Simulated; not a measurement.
# 1H-TaSe₂ monolayer: density of states by spin

1H-TaSe₂ monolayer, with a = 3.460 Å in the plane. Calculated with the r²SCAN functional (a plane-wave cutoff of 500 eV and 12 × 12 × 1 k-points). Moments: Ta 0.4 μB, on a single atom of the cell. Other orders can lie lower. The curves are smoothed (Gaussian, σ = 0.16 eV).

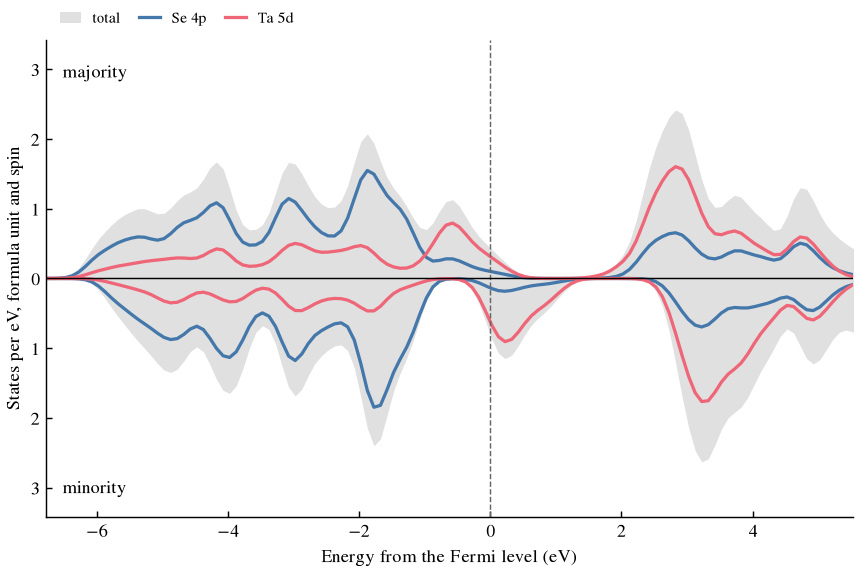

The net spin moment, the surplus of filled majority states, is 0.80 μB per formula unit. At the Fermi level the two spins have 0.44 (majority) and 0.80 (minority) states per eV and formula unit. Minority states prevail there. Averaged over filled and empty states, the Ta 5d states of the two spins are centred at 0.12 and 0.69 eV, an exchange splitting of 0.57 eV. A measurement may find a gap here, which a calculation loses easily through its functional, its magnetic order or a cell that keeps atoms alike.

Spin–orbit coupling is left out; with Ta it would split and shift some states. The real material distorts into a charge-density wave below some temperature, which this small cell can't hold.

Cost of the run (SCF, states at listed k-points, fields at the nuclei and DOS, r2SCAN, spin-polarised, TaSe2, 3 atoms, k-mesh 12×12×1, cutoff 500 eV): 79 s of wall time on 2 threads of Arm Neoverse V2, shared host.
